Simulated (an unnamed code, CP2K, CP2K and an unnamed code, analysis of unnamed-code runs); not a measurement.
# Levels of V_Li in LiBr (Fm-3m), rung by rung (CP2K and the unnamed code)

We place the charge-transition levels of V_Li in LiBr (Fm-3m) with atom-centred orbitals, then repeat the energies at other levels of method to see what holds. Model: a cell of 64 host atoms with 1 Li taken out.

Method: CP2K Gaussian and plane waves DFT, PBEsol, SR-DZVP basis, GTH potentials; charged supercells in a uniform background, point-charge correction with alignment at far sites, in CP2K and the unnamed code.

## Step 1: The structure

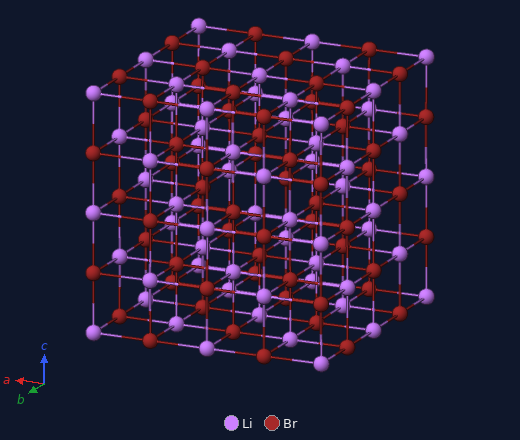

The starting structure, seen from a free direction (lithium purple, bromine red). Some periodic images of atoms are drawn too.

The cell holds 63 atoms: 31 Li and 32 Br. Its edges and angles: a = 10.824 Å, b = 10.824 Å, c = 10.824 Å, α = 90.0°, β = 90.0°, γ = 90.0°. It derives from LiBr (space group Fm-3m). Nearest the centre at fractional (0.500, 0.500, 0.500): Br61 at 2.70 Å, Br60 at 2.70 Å, Br31 at 2.71 Å, Br62 at 2.71 Å, Br53 at 2.71 Å, Br46 at 2.71 Å, Li59 at 3.82 Å, Li27 at 3.82 Å.

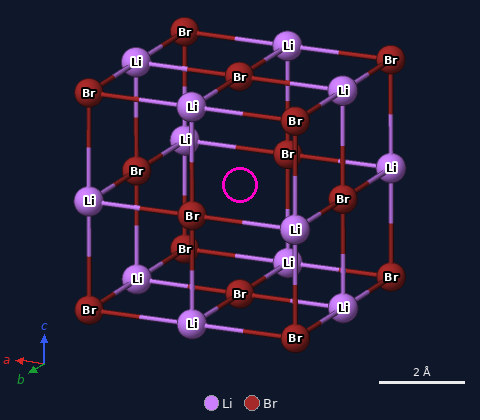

The atoms within 5 Å of the centre. A ring marks the centre wherever it is empty.

Coordinates:

```xyz
63
Lattice="10.8239 0.0000 0.0000 0.0000 10.8239 0.0000 0.0000 0.0000 10.8239" Properties=species:S:1:pos:R:3 pbc="T T T"
Li   -0.0154   -0.0084    0.0091
Li   -0.0010    2.7098    2.7008
Li    2.7009   -0.0013    2.7104
Li    2.7047    2.7015    0.0104
Br   -0.0052    0.0013    2.7110
Br    0.0001    2.6983    0.0036
Br    2.7052   -0.0021    0.0048
Br    2.7008    2.7071    2.7113
Li   -0.0055   -0.0005    5.4262
Li   -0.0002    2.7011    8.1141
Li    2.7084    0.0090    8.1331
Li    2.6999    2.7153    5.4246
Br    0.0025   -0.0042    8.1257
Br   -0.0007    2.7080    5.4155
Br    2.6995    0.0040    5.4186
Br    2.7052    2.7128    8.1247
Li    0.0055    5.3969   -0.0020
Li   -0.0115    8.1146    2.6939
Li    2.7067    5.4147    2.6950
Li    2.7072    8.1168   -0.0035
Br   -0.0040    5.4100    2.7057
Br    0.0038    8.1081   -0.0030
Br    2.7072    5.4111   -0.0068
Br    2.7080    8.1196    2.6999
Li    0.0066    5.4150    5.4111
Li    0.0070    8.1087    8.1138
Li    2.7176    5.4165    8.1083
Li    2.7127    8.1315    5.4103
Br    0.0070    5.4062    8.1168
Br    0.0064    8.1189    5.4090
Br    2.7118    5.4165    5.4076
Br    2.7088    8.1259    8.1131
Li    5.4062    0.0109    0.0016
Li    5.4037    2.7082    2.7092
Li    8.1235   -0.0084    2.7213
Li    8.1154    2.6963    0.0038
Br    5.4089    0.0041    2.7123
Br    5.4062    2.7129    0.0047
Br    8.1169   -0.0063    0.0014
Br    8.1123    2.6997    2.7072
Li    5.4017   -0.0016    5.4097
Li    5.4088    2.7215    8.1171
Li    8.1158   -0.0007    8.1243
Li    8.1097    2.6936    5.4060
Br    5.4144    0.0107    8.1226
Br    5.4066    2.7046    5.4124
Br    8.1114   -0.0075    5.4137
Br    8.1143    2.7038    8.1188
Li    5.4141    5.4232   -0.0018
Li    5.4112    8.1329    2.7062
Li    8.1161    5.4007    2.7065
Li    8.1209    8.1032   -0.0121
Br    5.4108    5.4159    2.6996
Br    5.4148    8.1283   -0.0034
Br    8.1213    5.4062   -0.0033
Br    8.1166    8.1115    2.7029
Li    5.4198    8.1322    8.1151
Li    8.1286    5.4151    8.1131
Li    8.1265    8.1039    5.4046
Br    5.4207    5.4207    8.1120
Br    5.4151    8.1184    5.4078
Br    8.1244    5.4078    5.4094
Br    8.1208    8.1141    8.1112
```

Screening for the image-charge correction: ε∞ = 3.56, ε0 = 12.63, computed on the host (DFPT, PBEsol (unnamed code)).

The cell's shortest repeat is 10.8 Å.

The lattice comes from a plane-wave relaxation (unnamed code, PBEsol).

## Step 2: Is the host at rest in this supercell?

The defect-free supercell is relaxed from atoms displaced by 0.05 Å at random. If the crystal tilts or distorts on its own, that energy would otherwise be counted to the defect.

File cell.inp:

```
&GLOBAL
  PROJECT cell
  RUN_TYPE GEO_OPT
  PRINT_LEVEL LOW
&END GLOBAL
&FORCE_EVAL
  METHOD QS
  &DFT
    BASIS_SET_FILE_NAME BASIS_MOLOPT
    POTENTIAL_FILE_NAME GTH_POTENTIALS
    &MGRID
      CUTOFF 500
      REL_CUTOFF 45
      NGRIDS 5
    &END MGRID
    &QS
      METHOD GPW
      EPS_DEFAULT 1.0E-10
      EXTRAPOLATION USE_PREV_P
    &END QS
    &SCF
      SCF_GUESS ATOMIC
      EPS_SCF 1.0E-5
      MAX_SCF 150
      ADDED_MOS 16
      CHOLESKY OFF
      EPS_EIGVAL 1.0E-7
      &DIAGONALIZATION ON
        ALGORITHM STANDARD
      &END DIAGONALIZATION
      &MIXING ON
        METHOD BROYDEN_MIXING
        ALPHA 0.4
        BETA 1.5
        NBUFFER 8
      &END MIXING
      &SMEAR ON
        METHOD FERMI_DIRAC
        ELECTRONIC_TEMPERATURE [K] 116.045
      &END SMEAR
    &END SCF
    &XC
      &XC_FUNCTIONAL
        &GGA_X_PBE_SOL
        &END GGA_X_PBE_SOL
        &GGA_C_PBE_SOL
        &END GGA_C_PBE_SOL
      &END XC_FUNCTIONAL
    &END XC
    &PRINT
      &KPOINTS ON
      &END KPOINTS
      &MULLIKEN ON
        &EACH
          QS_SCF 0
          GEO_OPT 0
          CELL_OPT 0
          MD 0
        &END EACH
        ADD_LAST NUMERIC
      &END MULLIKEN
      &MO ON
        ENERGIES T
        OCCUPATION_NUMBERS T
        &EACH
          QS_SCF 0
          GEO_OPT 0
          CELL_OPT 0
          MD 0
        &END EACH
        ADD_LAST NUMERIC
      &END MO
    &END PRINT
  &END DFT
  &SUBSYS
    &CELL
      A 10.8239387308 0.0000000000 0.0000000000
      B 0.0000000000 10.8239387308 0.0000000000
      C 0.0000000000 0.0000000000 10.8239387308
      PERIODIC XYZ
    &END CELL
    &COORD
      Li  -0.0462822278 -0.0164115569 0.0094136173
      Li  0.0284970537 2.7446294983 2.6920384950
      Li  2.6793049232 -0.0382801521 2.6880174796
      Li  2.7325918301 2.6715849373 0.0246721953
[... 54 atom lines left out ...]
      Li  8.1471856794 5.3717852395 8.1234991142
      Li  8.1643822815 8.1058297074 5.3979187600
      Br  5.4241823475 5.4307288775 8.1626633735
      Br  5.4306435707 8.1473300350 5.4478626162
      Br  8.0934106891 5.3714809794 5.4280415192
      Br  8.1673763937 8.1254532378 8.1168613837
    &END COORD
    &KIND Li
      BASIS_SET DZVP-MOLOPT-SR-GTH-q3
      POTENTIAL GTH-PBE-q3
    &END KIND
    &KIND Br
      BASIS_SET DZVP-MOLOPT-SR-GTH-q7
      POTENTIAL GTH-PBE-q7
    &END KIND
    &PRINT
      &ATOMIC_COORDINATES ON
      &END ATOMIC_COORDINATES
      &CELL ON
      &END CELL
    &END PRINT
  &END SUBSYS
  &PRINT
    &FORCES ON
    &END FORCES
  &END PRINT
&END FORCE_EVAL
&MOTION
  &GEO_OPT
    OPTIMIZER BFGS
    MAX_ITER 80
    MAX_FORCE [eV*angstrom^-1] 0.02
    RMS_FORCE [eV*angstrom^-1] 0.02
    MAX_DR 5.0E-2
    RMS_DR 3.0E-2
  &END GEO_OPT
  &PRINT
    &TRAJECTORY ON
    &END TRAJECTORY
    &CELL ON
    &END CELL
    &FORCES ON
    &END FORCES
    &RESTART OFF
    &END RESTART
    &RESTART_HISTORY OFF
    &END RESTART_HISTORY
  &END PRINT
&END MOTION
```

Launch:

```console
OMP_NUM_THREADS=1 mpirun -n 4 cp2k.psmp -i cell.inp -o cell.out
```

Numbers of over 12 decimals in the logs are rounded to 6 here.

What it wrote:

```text
CP2K| version string:                                       CP2K version 2026.2
 CP2K| Input file name                                                  cell.inp

[...]
GLOBAL| Basis set file name                                        BASIS_MOLOPT
 GLOBAL| Potential file name                                      GTH_POTENTIALS
[...]
GLOBAL| Project name                                                       cell
 GLOBAL| Run type                                                        GEO_OPT
[...]
GLOBAL| Total number of message passing processes                             4
 GLOBAL| Number of threads for this process                                    1
[...]
CELL| Volume [angstrom^3]:                                          1268.107222
 CELL| Vector a [angstrom]:      10.824     0.000     0.000   |a| =    10.823939
 CELL| Vector b [angstrom]:       0.000    10.824     0.000   |b| =    10.823939
 CELL| Vector c [angstrom]:       0.000     0.000    10.824   |c| =    10.823939
[...]
MO|    175               0.315442               8.583616               0.000000
 MO|    176               0.315470               8.584376               0.000000
 MO| Sum:                                                             320.000000
 MO| E(Fermi):            0.207208 a.u.          5.638414 eV
 MO| Band gap:            0.179582 a.u.          4.886686 eV

 !-----------------------------------------------------------------------------!
                     Mulliken Population Analysis

 #  Atom  Element  Kind  Atomic population                           Net charge
       1     Li       1          2.470608                              0.529392
       2     Li       1          2.470980                              0.529020
       3     Li       1          2.470133                              0.529867
[...]
63     Br       2          7.529348                             -0.529348
      64     Br       2          7.529390                             -0.529390
 # Total charge                            320.000000                 -0.000000

 !-----------------------------------------------------------------------------!

 ENERGY| Total FORCE_EVAL ( QS ) energy [hartree]           -669.041822
[key lines of the parts left out:]
Fermi energy:                                                 0.207208
Total energy (extrapolated to T->0):                       -669.041822
```

It took 2.6 min on 4 MPI ranks of Arm Neoverse V1, shared host; peak memory 3.5 GiB.

After 5 steps the atoms stand at most 0.02 Å from their symmetric sites, so the symmetric structure holds.

## Step 3: Band edges

Levels are counted from the valence top, which comes from the defect-free supercell, zone centre alone; the energy of the host comes from the defect-free supercell at the defects' own k-points, so that the host's part of the sampling error cancels.

File cell.inp:

```
&GLOBAL
  PROJECT cell
  RUN_TYPE ENERGY_FORCE
  PRINT_LEVEL LOW
&END GLOBAL
&FORCE_EVAL
  METHOD QS
  &DFT
    BASIS_SET_FILE_NAME BASIS_MOLOPT
    POTENTIAL_FILE_NAME GTH_POTENTIALS
    &MGRID
      CUTOFF 500
      REL_CUTOFF 45
      NGRIDS 5
    &END MGRID
    &QS
      METHOD GPW
      EPS_DEFAULT 1.0E-10
    &END QS
    &SCF
      SCF_GUESS ATOMIC
      EPS_SCF 1.0E-6
      MAX_SCF 150
      ADDED_MOS 16
      CHOLESKY OFF
      EPS_EIGVAL 1.0E-7
      &DIAGONALIZATION ON
        ALGORITHM STANDARD
      &END DIAGONALIZATION
      &MIXING ON
        METHOD BROYDEN_MIXING
        ALPHA 0.4
        BETA 1.5
        NBUFFER 8
      &END MIXING
      &SMEAR ON
        METHOD FERMI_DIRAC
        ELECTRONIC_TEMPERATURE [K] 116.045
      &END SMEAR
    &END SCF
    &XC
      &XC_FUNCTIONAL
        &GGA_X_PBE_SOL
        &END GGA_X_PBE_SOL
        &GGA_C_PBE_SOL
        &END GGA_C_PBE_SOL
      &END XC_FUNCTIONAL
    &END XC
    &PRINT
      &KPOINTS ON
      &END KPOINTS
      &MULLIKEN ON
        &EACH
          QS_SCF 0
          GEO_OPT 0
          CELL_OPT 0
          MD 0
        &END EACH
        ADD_LAST NUMERIC
      &END MULLIKEN
      &MO ON
        ENERGIES T
        OCCUPATION_NUMBERS T
        &EACH
          QS_SCF 0
          GEO_OPT 0
          CELL_OPT 0
          MD 0
        &END EACH
        ADD_LAST NUMERIC
      &END MO
      &E_DENSITY_CUBE ON
        STRIDE 2 2 2
        &EACH
          QS_SCF 0
          GEO_OPT 0
          CELL_OPT 0
          MD 0
        &END EACH
        ADD_LAST NUMERIC
      &END E_DENSITY_CUBE
      &V_HARTREE_CUBE ON
        STRIDE 2 2 2
        &EACH
          QS_SCF 0
          GEO_OPT 0
          CELL_OPT 0
          MD 0
        &END EACH
        ADD_LAST NUMERIC
      &END V_HARTREE_CUBE
    &END PRINT
  &END DFT
  &SUBSYS
    &CELL
      A 10.8239387308 0.0000000000 0.0000000000
      B 0.0000000000 10.8239387308 0.0000000000
      C 0.0000000000 0.0000000000 10.8239387308
      PERIODIC XYZ
    &END CELL
    &COORD
      Li  -0.0153791634 -0.0084214291 0.0091273834
      Li  -0.0009841634 2.7097905709 2.7007713834
      Li  2.7008528366 -0.0012594291 2.7103873834
      Li  2.7046988366 2.7015045709 0.0104083834
[... 54 atom lines left out ...]
      Li  8.1286358366 5.4150855709 8.1130703834
      Li  8.1264848366 8.1038685709 5.4046213834
      Br  5.4207438366 5.4206745709 8.1120343834
      Br  5.4151398366 8.1184305709 5.4078033834
      Br  8.1243938366 5.4078195709 5.4093953834
      Br  8.1207618366 8.1140825709 8.1111753834
    &END COORD
    &KIND Li
      BASIS_SET DZVP-MOLOPT-SR-GTH-q3
      POTENTIAL GTH-PBE-q3
    &END KIND
    &KIND Br
      BASIS_SET DZVP-MOLOPT-SR-GTH-q7
      POTENTIAL GTH-PBE-q7
    &END KIND
    &PRINT
      &ATOMIC_COORDINATES ON
      &END ATOMIC_COORDINATES
      &CELL ON
      &END CELL
    &END PRINT
  &END SUBSYS
  &PRINT
    &FORCES ON
    &END FORCES
  &END PRINT
&END FORCE_EVAL
```

Launch:

```console
OMP_NUM_THREADS=1 cp2k.psmp -i cell.inp -o cell.out
```

What it wrote:

```text
CP2K| version string:                                       CP2K version 2026.2
 CP2K| Input file name                                                  cell.inp

[...]
GLOBAL| Basis set file name                                        BASIS_MOLOPT
 GLOBAL| Potential file name                                      GTH_POTENTIALS
[...]
GLOBAL| Project name                                                       cell
 GLOBAL| Run type                                                   ENERGY_FORCE
[...]
GLOBAL| Total number of message passing processes                             1
 GLOBAL| Number of threads for this process                                    1
[...]
CELL| Volume [angstrom^3]:                                          1268.107222
 CELL| Vector a [angstrom]:      10.824     0.000     0.000   |a| =    10.823939
 CELL| Vector b [angstrom]:       0.000    10.824     0.000   |b| =    10.823939
 CELL| Vector c [angstrom]:       0.000     0.000    10.824   |c| =    10.823939
[...]
2     Li       1          2.470980                              0.529020
       3     Li       1          2.470143                              0.529857
[...]
63     Br       2          7.529363                             -0.529363
      64     Br       2          7.529389                             -0.529389
 # Total charge                            320.000000                 -0.000000

 !-----------------------------------------------------------------------------!

 ENERGY| Total FORCE_EVAL ( QS ) energy [hartree]           -669.041827

 FORCES| Atomic forces [hartree/bohr]
 FORCES|   Atom     x               y               z               |f|
 FORCES|      1  3.19103741E-04  2.01431624E-05 -9.48502786E-05   3.33510900E-04
 FORCES|      2 -5.86755968E-05 -1.33071943E-04  2.35139382E-04   2.76480553E-04
 FORCES|      3  1.24787750E-05  5.46843501E-05  5.35945446E-05   7.75788192E-05
[...]
FORCES|     63 -2.14067951E-04 -7.12062224E-05 -8.80658915E-06   2.25771942E-04
 FORCES|     64  1.32415939E-04  1.56494156E-04  1.17512472E-04   2.36291309E-04
 FORCES| Sum     3.18243248E-05  1.97097054E-05 -1.68207636E-05
 FORCES| Total atomic force                                       4.10389842E-05
[key lines of the parts left out:]
Fermi energy:                                                 0.207208
Total energy (extrapolated to T->0):                       -669.041811
```

Run time: 2.8 min. Hardware: 1 thread; peak memory 2.4 GiB.

The gap at this level is 4.89 eV.

Test of the sampling: at the zone centre alone the host's energy lies 12 meV an atom above its value on a shifted 2×2×2 mesh, both taken in plane waves, close enough for the relaxations, while formation energies at this sampling may be off by a tenth of an eV or more.

(Part 1 of 4 ends here.)

[Logs are printed without paths, hosts, clocks, repeated set-up lines and the standing remarks that a program may print on its own settings, such as how far it seeks lower states.]

[Hosts, paths, dates, database ids (printed as entryN), source tags and the programs' standing remarks are cut or masked in the printed files.]

[For some hosts the program warned that the k-mesh of the response run may be too coarse for force constants and the static dielectric constant; such warnings are not shown here.]

[Charge tables in the logs are Mulliken or Hirshfeld populations, whose sizes and signs can differ; where basis functions stand at a vacancy, SIESTA counts their charge against the missing atom's valence.]

[In relaxation paths of CP2K, step 0 can be the structure after the first move, since the trajectory file begins there, and the last row can be the final structure solved once more.]
